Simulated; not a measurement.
**Molecular dynamics, with input and output: CH₈ClNSi₂ (part 1 of 2)**

- system: CH₈ClNSi₂
- method: RKS PBE-d3bj/6-31G*

The geometry comes from this level: PBE0-D4/def2-TZVP.

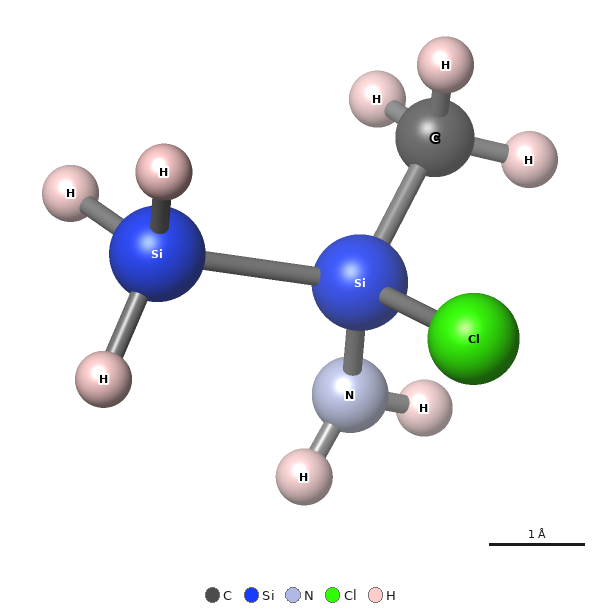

*The input geometry (ball-and-stick view, seen at a tilt).*

Bond lengths as drawn: Cl–Si 2.09 Å, C–H 1.09 Å, C–Si 1.86 Å, H–N 1.01 Å, H–Si 1.49 Å, N–Si 1.71 Å and Si–Si 2.34 Å.

**Results in brief**

```csv
quantity,value
outcome,finished
mean temperature over the second half,345 K
trajectory,"20 steps, 10 fs"
ensemble,nvt_langevin
temperature in the input,500 K
time step,0.5 fs
potential energy (last step),−30919.5373 eV
mean-field energy (last step),−30919.1868 eV
dispersion energy (last step),−0.3505 eV
SCF solution under orbital rotations (last step),stable
largest force (length of the vector) (last step),1.064 eV/Å
dipole moment (last step),1.98 D
hardware,"4 threads of Intel Xeon, 15 GiB of memory available, shared host"
wall time,20 s (CPU time 72 s)
peak memory,0.51 GiB
```

**Remarks**

So short a trajectory is not equilibrated. The logged temperature at the start can lie below the typed one, since it is counted over all degrees of freedom. The temperature stays far from the 500 K of the thermostat over the second half: the run isn't equilibrated.

**The input**
```yaml
crystal:
  periodic: [false, false, false]
  atoms:
    - {symbol: C, position_ang: [-1.484471, 0.890023, -0.597805]}
    - {symbol: Si, position_ang: [0.180637, 0.078463, -0.438615]}
    - {symbol: N, position_ang: [0.068613, -1.519972, -1.035257]}
    - {symbol: Si, position_ang: [1.052216, -0.002097, 1.729942]}
    - {symbol: Cl, position_ang: [1.518717, 1.269794, -1.519231]}
    - {symbol: H, position_ang: [-1.805363, 0.895890, -1.643085]}
    - {symbol: H, position_ang: [-2.230175, 0.353543, -0.006706]}
    - {symbol: H, position_ang: [-1.442629, 1.925738, -0.255777]}
    - {symbol: H, position_ang: [0.851801, -2.148146, -0.948078]}
    - {symbol: H, position_ang: [-0.443329, -1.704147, -1.884656]}
    - {symbol: H, position_ang: [1.361723, 1.368716, 2.215863]}
    - {symbol: H, position_ang: [0.086581, -0.636883, 2.668972]}
    - {symbol: H, position_ang: [2.306078, -0.805523, 1.729232]}
basis:
  gaussian: {orbitals: "6-31G*"}
hamiltonian: {xc: {name: PBE}, dispersion: d3bj}
md: {timestep: 0.5 fs, n_steps: 20, ensemble: nvt_langevin, temperature: 500, initial_velocities: maxwell_boltzmann, friction: 0.01, seed: 365}
```

Launched with:
```bash
dft run in.yaml --threads 4 --pin off --events-out ev --progress --plain --max-ram 10444MiB
```

**What the program printed**
```
Functional definition: PBE
  name "PBE"
  cite "Perdew, Burke & Ernzerhof, Phys. Rev. Lett. 77, 3865 (1996) doi:10.1103/PhysRevLett.77.3865"
  parent pbe
  parameter kappa = 0.804
  parameter beta = 0.06672455060314922
  exchange = pbe_x(kappa = kappa, mu = beta*pi^2/3)
  correlation = pbe_c(beta = beta)
1342 factors; their error is unknown
mean field evaluation 1: about -30907.1616 eV, gradient 7.6e1 eV
mean field evaluation 2: about -30874.0733 eV, gradient 1.3e2 eV
mean field evaluation 4: about -30919.1824 eV, gradient 9.9e0 eV
mean field evaluation 8: about -30919.4178 eV, gradient 1.8e-1 eV
mean field evaluation 16: about -30919.3196 eV, gradient 2.1e-4 eV
mean field -30919.31960629 eV, -1136.2640376634 hartree, gradient 1.1e-5 eV, S^2 0.000000; 0 other end points of the search recorded, 0 dependent functions left out
the calculation of the forces begins
reference -30919.31964373 eV, -1136.2640390396 hartree; 33, 33 occupied and 70, 70 virtual orbitals, 1342 factors
md step     0: t =     0.00 fs  T =   461.5 K  F+E_penalty+E_count = -30919.66630139 eV  E_kin = 0.775560 eV  (28 SCF iters)
these checks for a lower state are left out or cut short: starts, cluster_reference, orbital_swaps, neighbouring_geometries, increment
1342 factors; their error is unknown
mean field -30919.31605643 eV, -1136.2639072086 hartree, gradient 7.6e-6 eV, S^2 0.000000; 0 other end points of the search recorded, 0 dependent functions left out
[... from here on the field's lines of each further geometry are left out, up to the last ...]
md step     1: t =     0.50 fs  T =   480.2 K  F+E_penalty+E_count = -30919.66293392 eV  E_kin = 0.806865 eV  (30 SCF iters)
md step     2: t =     1.00 fs  T =   448.5 K  F+E_penalty+E_count = -30919.63243093 eV  E_kin = 0.753599 eV  (31 SCF iters)
md step     3: t =     1.50 fs  T =   404.4 K  F+E_penalty+E_count = -30919.58196684 eV  E_kin = 0.679615 eV  (30 SCF iters)
md step     4: t =     2.00 fs  T =   374.1 K  F+E_penalty+E_count = -30919.51936421 eV  E_kin = 0.628624 eV  (32 SCF iters)
md step     5: t =     2.50 fs  T =   345.2 K  F+E_penalty+E_count = -30919.45286165 eV  E_kin = 0.580060 eV  (32 SCF iters)
md step     6: t =     3.00 fs  T =   316.7 K  F+E_penalty+E_count = -30919.38863170 eV  E_kin = 0.532215 eV  (31 SCF iters)
md step     7: t =     3.50 fs  T =   285.1 K  F+E_penalty+E_count = -30919.33411876 eV  E_kin = 0.479082 eV  (32 SCF iters)
md step     8: t =     4.00 fs  T =   261.3 K  F+E_penalty+E_count = -30919.29664296 eV  E_kin = 0.439160 eV  (31 SCF iters)
md step     9: t =     4.50 fs  T =   262.5 K  F+E_penalty+E_count = -30919.27797418 eV  E_kin = 0.441179 eV  (31 SCF iters)
md step    10: t =     5.00 fs  T =   271.6 K  F+E_penalty+E_count = -30919.27708612 eV  E_kin = 0.456382 eV  (30 SCF iters)
md step    11: t =     5.50 fs  T =   260.0 K  F+E_penalty+E_count = -30919.29027880 eV  E_kin = 0.436979 eV  (30 SCF iters)
md step    12: t =     6.00 fs  T =   279.2 K  F+E_penalty+E_count = -30919.31610104 eV  E_kin = 0.469188 eV  (32 SCF iters)
md step    13: t =     6.50 fs  T =   291.9 K  F+E_penalty+E_count = -30919.35235103 eV  E_kin = 0.490519 eV  (31 SCF iters)
md step    14: t =     7.00 fs  T =   318.7 K  F+E_penalty+E_count = -30919.39281275 eV  E_kin = 0.535559 eV  (31 SCF iters)
md step    15: t =     7.50 fs  T =   329.9 K  F+E_penalty+E_count = -30919.43234019 eV  E_kin = 0.554302 eV  (31 SCF iters)
md step    16: t =     8.00 fs  T =   344.6 K  F+E_penalty+E_count = -30919.47038598 eV  E_kin = 0.579010 eV  (30 SCF iters)
md step    17: t =     8.50 fs  T =   381.3 K  F+E_penalty+E_count = -30919.50668057 eV  E_kin = 0.640763 eV  (31 SCF iters)
md step    18: t =     9.00 fs  T =   436.8 K  F+E_penalty+E_count = -30919.53726522 eV  E_kin = 0.734045 eV  (30 SCF iters)
md step    19: t =     9.50 fs  T =   441.9 K  F+E_penalty+E_count = -30919.55052346 eV  E_kin = 0.742637 eV  (30 SCF iters)
the calculation of the forces begins
reference -30919.18680376 eV, -1136.2591572605 hartree; 33, 33 occupied and 70, 70 virtual orbitals, 1342 factors
1342 factors; their error is unknown
mean field evaluation 192: about -30919.1867 eV, gradient 2.2e-1 eV
mean field -30919.18676657 eV, -1136.2591558938 hartree, gradient 1.5e-5 eV, S^2 0.000000; 1 other end points of the search recorded, 0 dependent functions left out
the calculation of the forces begins
reference -30919.18680376 eV, -1136.2591572605 hartree; 33, 33 occupied and 70, 70 virtual orbitals, 1342 factors
md step    20: t =    10.00 fs  T =   441.5 K  F+E_penalty+E_count = -30919.53729533 eV  E_kin = 0.741804 eV  (29 SCF iters)
```

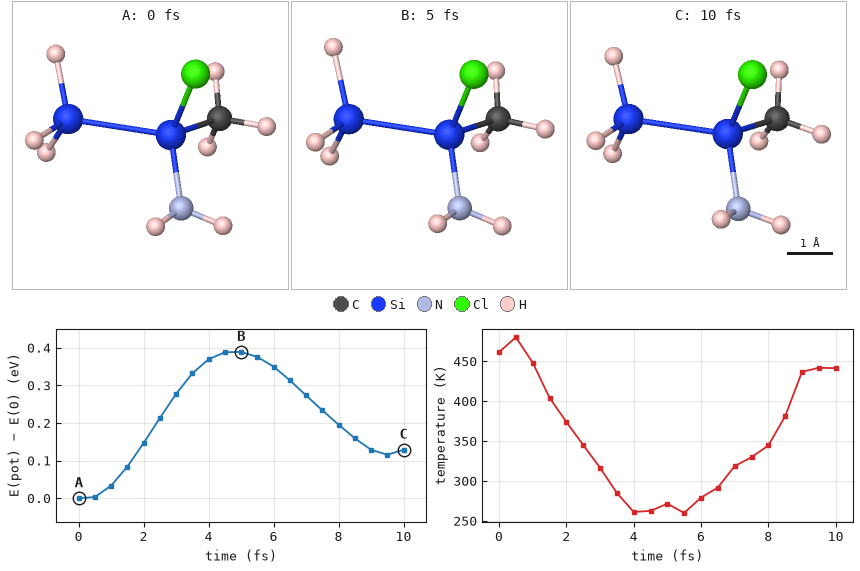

*Frames of the molecular dynamics (ball-and-stick, seen at a tilt) above the curves, on which the letters mark them.*

The trajectory kept here has 21 frames over 10 fs. The temperature starts at 462 K, ranges from 260 to 480 K and averages 345 K over the second half. The potential energy ends 0.129 eV above its first value. After an unweighted best fit of the last frame on the first, the root-mean-square displacement is 0.14 Å, and H9 has moved furthest (0.27 Å).

```
Total energy: -30919.53733252 eV, -1136.2720389550 hartree
Atom 0 at    -1.523764     0.907239    -0.509240 Å, force     0.529909     0.270978     0.881641 eV/Å
Atom 1 at     0.183588     0.105281    -0.395984 Å, force    -0.547728    -0.378732    -0.786548 eV/Å
Atom 2 at     0.084570    -1.531743    -1.034189 Å, force    -0.586312     0.713657     0.386750 eV/Å
Atom 3 at     1.087087     0.002450     1.665981 Å, force     0.127475    -0.664383     0.230649 eV/Å
Atom 4 at     1.514797     1.257312    -1.526133 Å, force     0.306332     0.426138    -0.384509 eV/Å
Atom 5 at    -1.879923     0.743353    -1.516490 Å, force    -0.563741    -0.063850    -0.598382 eV/Å
Atom 6 at    -2.200578     0.480043     0.253508 Å, force    -0.058465    -0.110620    -0.271160 eV/Å
Atom 7 at    -1.475949     1.999864    -0.317390 Å, force     0.100539    -0.258096    -0.135052 eV/Å
Atom 8 at     0.971668    -1.981509    -1.207080 Å, force     0.437783    -0.357165    -0.102446 eV/Å
Atom 9 at    -0.543526    -1.659642    -1.829047 Å, force     0.024517    -0.070318    -0.105773 eV/Å
Atom 10 at     1.447547     1.307801     2.180023 Å, force     0.168583     0.914343     0.396202 eV/Å
Atom 11 at     0.054538    -0.626143     2.525431 Å, force    -0.086128    -0.189658     0.389122 eV/Å
Atom 12 at     2.333949    -0.808252     1.602161 Å, force     0.147237    -0.232292     0.099507 eV/Å
Dipole moment:    -0.331766    -0.238197    -0.062610 e Å
```

**Trajectory as extended XYZ (Å, eV, eV/Å), 21 frames, from step=0 to step=20**
```
13
Properties=species:S:1:pos:R:3:forces:R:3 step=0 time_fs=0.0 energy=-30919.66630 temperature=461.5
C    -1.4845    0.8900   -0.5978   -0.0197  -0.0079   0.0021
Si    0.1806    0.0785   -0.4386    0.0972   0.1782   0.4570
N     0.0686   -1.5200   -1.0353   -0.2336  -0.2538   0.2320
Si    1.0522   -0.0021    1.7299   -0.1085  -0.0247  -0.2144
Cl    1.5187    1.2698   -1.5192    0.3629   0.3531  -0.3118
H    -1.8054    0.8959   -1.6431   -0.1272   0.0154  -0.3308
H    -2.2302    0.3535   -0.0067   -0.2453  -0.1614   0.1876
H    -1.4426    1.9257   -0.2558   -0.0034   0.3319   0.1046
H     0.8518   -2.1481   -0.9481    0.4451  -0.3373   0.0588
H    -0.4433   -1.7041   -1.8847   -0.2890  -0.0812  -0.4881
H     1.3617    1.3687    2.2159    0.0559   0.2166   0.0958
H     0.0866   -0.6369    2.6690   -0.1449  -0.1032   0.1764
H     2.3061   -0.8055    1.7292    0.2104  -0.1258   0.0307
13
Properties=species:S:1:pos:R:3:forces:R:3 step=1 time_fs=0.5 energy=-30919.66293 temperature=480.2
C    -1.4879    0.8900   -0.5922    0.1103  -0.1091  -0.4589
Si    0.1803    0.0785   -0.4368    0.0657   0.2350   0.4268
N     0.0693   -1.5195   -1.0336   -0.2717  -0.3026   0.1466
Si    1.0537   -0.0021    1.7252   -0.1742   0.2870   0.1883
Cl    1.5185    1.2688   -1.5196    0.3500   0.3488  -0.3104
H    -1.7975    0.8903   -1.6535   -0.1058   0.0022   0.0878
H    -2.2237    0.3654    0.0124   -0.3980  -0.2834   0.1886
H    -1.4430    1.9209   -0.2551    0.0262   0.5472   0.1258
H     0.8592   -2.1416   -0.9621    0.4468  -0.3275   0.0649
H    -0.4492   -1.7036   -1.8813   -0.2595  -0.0569  -0.4129
H     1.3673    1.3961    2.2273   -0.0455  -0.2795  -0.0801
H     0.0717   -0.6441    2.6719    0.0734   0.0336  -0.0165
H     2.3061   -0.8114    1.7194    0.1823  -0.0948   0.0501
13
Properties=species:S:1:pos:R:3:forces:R:3 step=2 time_fs=1.0 energy=-30919.63243 temperature=448.5
C    -1.4913    0.8900   -0.5869    0.2090  -0.1966  -0.8155
Si    0.1799    0.0785   -0.4347    0.0364   0.2944   0.3884
N     0.0698   -1.5188   -1.0322   -0.2068  -0.4344   0.0694
Si    1.0553   -0.0021    1.7206   -0.2130   0.5294   0.5442
Cl    1.5184    1.2679   -1.5198    0.3373   0.3441  -0.3081
H    -1.7899    0.8848   -1.6631   -0.1054  -0.0129   0.4607
H    -2.2176    0.3752    0.0331   -0.4945  -0.3553   0.1471
H    -1.4437    1.9185   -0.2555    0.0526   0.6963   0.1341
H     0.8681   -2.1371   -0.9755    0.3364  -0.2309   0.0606
H    -0.4548   -1.7026   -1.8788   -0.2229  -0.0342  -0.3337
H     1.3732    1.4233    2.2382   -0.1316  -0.7072  -0.2335
H     0.0563   -0.6516    2.6734    0.2733   0.1563  -0.1843
H     2.3078   -0.8180    1.7092    0.1293  -0.0490   0.0704
13
Properties=species:S:1:pos:R:3:forces:R:3 step=3 time_fs=1.5 energy=-30919.58197 temperature=404.4
C    -1.4944    0.8903   -0.5818    0.2883  -0.2479  -1.0593
Si    0.1795    0.0787   -0.4327    0.0135   0.3470   0.3501
N     0.0702   -1.5182   -1.0309   -0.0464  -0.6133   0.0244
Si    1.0569   -0.0023    1.7162   -0.2497   0.6988   0.8410
Cl    1.5181    1.2671   -1.5201    0.3273   0.3408  -0.3073
H    -1.7829    0.8783   -1.6707   -0.1251  -0.0200   0.7614
H    -2.2115    0.3845    0.0544   -0.5577  -0.4035   0.0878
H    -1.4448    1.9183   -0.2557    0.0772   0.7772   0.1198
H     0.8786   -2.1337   -0.9885    0.1455  -0.0751   0.0557
H    -0.4599   -1.7021   -1.8757   -0.2022  -0.0184  -0.2839
H     1.3793    1.4477    2.2477   -0.1987  -1.0434  -0.3551
H     0.0406   -0.6583    2.6739    0.4530   0.2627  -0.3268
H     2.3096   -0.8247    1.6984    0.0750  -0.0049   0.0921
13
Properties=species:S:1:pos:R:3:forces:R:3 step=4 time_fs=2.0 energy=-30919.51936 temperature=374.1
C    -1.4972    0.8906   -0.5768    0.3356  -0.2717  -1.1973
Si    0.1791    0.0792   -0.4307   -0.0063   0.3817   0.3095
N     0.0707   -1.5177   -1.0299    0.1696  -0.7829   0.0243
Si    1.0584   -0.0023    1.7120   -0.2939   0.8068   1.0943
Cl    1.5179    1.2662   -1.5203    0.3190   0.3390  -0.3077
H    -1.7764    0.8720   -1.6761   -0.1585  -0.0224   0.9996
H    -2.2063    0.3933    0.0761   -0.5796  -0.4272   0.0018
H    -1.4467    1.9195   -0.2547    0.1015   0.8027   0.0882
H     0.8902   -2.1305   -1.0007   -0.0811   0.0983   0.0506
H    -0.4652   -1.7022   -1.8713   -0.2005  -0.0149  -0.2730
H     1.3854    1.4685    2.2566   -0.2501  -1.2982  -0.4505
H     0.0242   -0.6640    2.6742    0.6201   0.3562  -0.4535
H     2.3117   -0.8302    1.6880    0.0242   0.0326   0.1136
13
Properties=species:S:1:pos:R:3:forces:R:3 step=5 time_fs=2.5 energy=-30919.45286 temperature=345.2
C    -1.4997    0.8908   -0.5721    0.3470  -0.2462  -1.1986
Si    0.1789    0.0798   -0.4286   -0.0298   0.4075   0.2599
N     0.0711   -1.5171   -1.0292    0.4013  -0.9446   0.0321
Si    1.0599   -0.0021    1.7078   -0.3300   0.8729   1.3109
Cl    1.5176    1.2652   -1.5205    0.3143   0.3400  -0.3103
H    -1.7707    0.8670   -1.6791   -0.2052  -0.0277   1.1683
H    -2.2019    0.4014    0.0989   -0.5508  -0.4169  -0.1268
H    -1.4489    1.9225   -0.2526    0.1232   0.7487   0.0361
H     0.9020   -2.1272   -1.0128   -0.3179   0.2707   0.0497
H    -0.4706   -1.7022   -1.8669   -0.2025  -0.0144  -0.2712
H     1.3913    1.4858    2.2642   -0.2897  -1.4879  -0.5250
H     0.0083   -0.6682    2.6734    0.7645   0.4326  -0.5570
H     2.3141   -0.8347    1.6792   -0.0245   0.0653   0.1317
```
